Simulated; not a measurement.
# Relaxation around Zn on the Li site in Li₂ZnCl₄

Zn on the Li site in Li₂ZnCl₄, a crystal with space group Fd3̄m: charge state +1, in a supercell of 56 atoms. The atoms were relaxed with PBEsol.

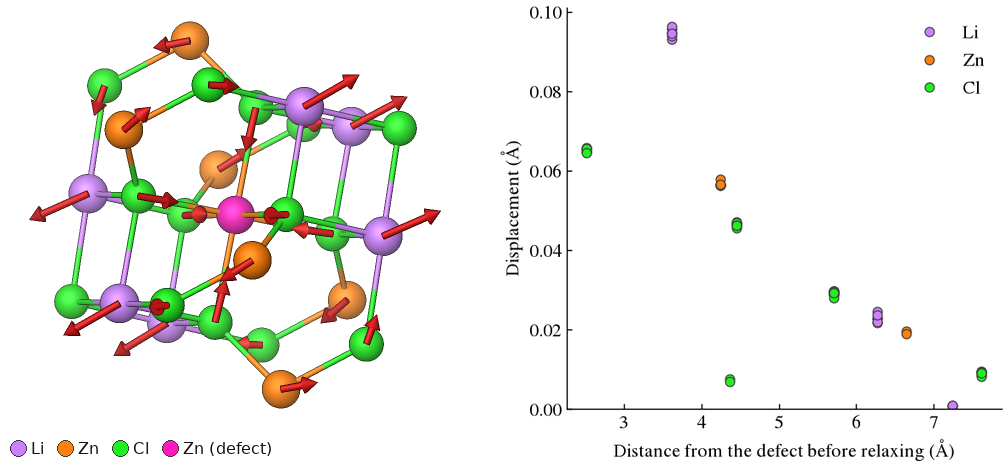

Left: the surroundings of the defect before relaxing, with arrows 16 times as long as the displacements. Right: how far each other atom moves.

The nearest neighbours of the Zn atom are six Cl. Their distance from it shrinks from 2.52 to 2.46 Å on average. The largest displacement of another atom is 0.10 Å; beyond 5.1 Å, half the shortest distance between a defect and its periodic image, no atom moves by more than 0.03 Å.

Cost of the run (relaxation of atoms, PBEsol, Li15Zn9Cl32, 56 atoms, charge +1, k-mesh 1×1×1, cutoff 420 eV): 19 s of wall time on 4 threads of Arm Neoverse V2, shared host.
